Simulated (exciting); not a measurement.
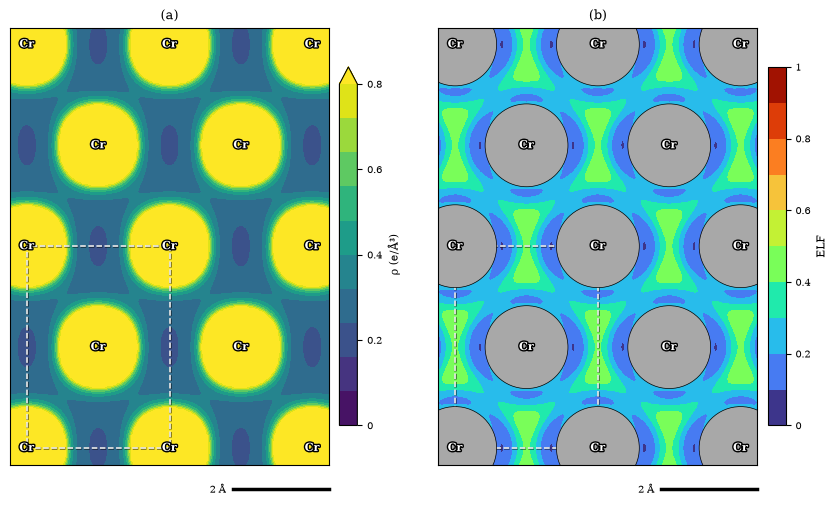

Cr. (a) electron density; (b) electron localisation function on the (101) plane of the conventional cell. Grey discs cover the atomic cores in the ELF map.

Space group Im-3m; a structure from a database of computed crystals, not necessarily the ambient phase; spin-polarised.

These are results of exciting, exciting Kohn-Sham DFT of a periodic cell, RPBE, all-electron LAPW+lo, shipped species files, not measurements.

**Interpret the plot.**

Atoms in the plane: Cr.
Cr–Cr (2.57 Å): ρ is about 0.32 e/Å³ halfway; the ELF is about 0.30 at the midpoint; no shared electron pair shows on this line.
Between the atoms the lowest density in this plane is 0.23 e/Å³.

Timing: the RPBE band structure behind this took 96 s (wall time) on one thread of Arm Neoverse V1. Launch command: `OMP_NUM_THREADS=1 exciting_smp`. The host was shared, so the time is rough.
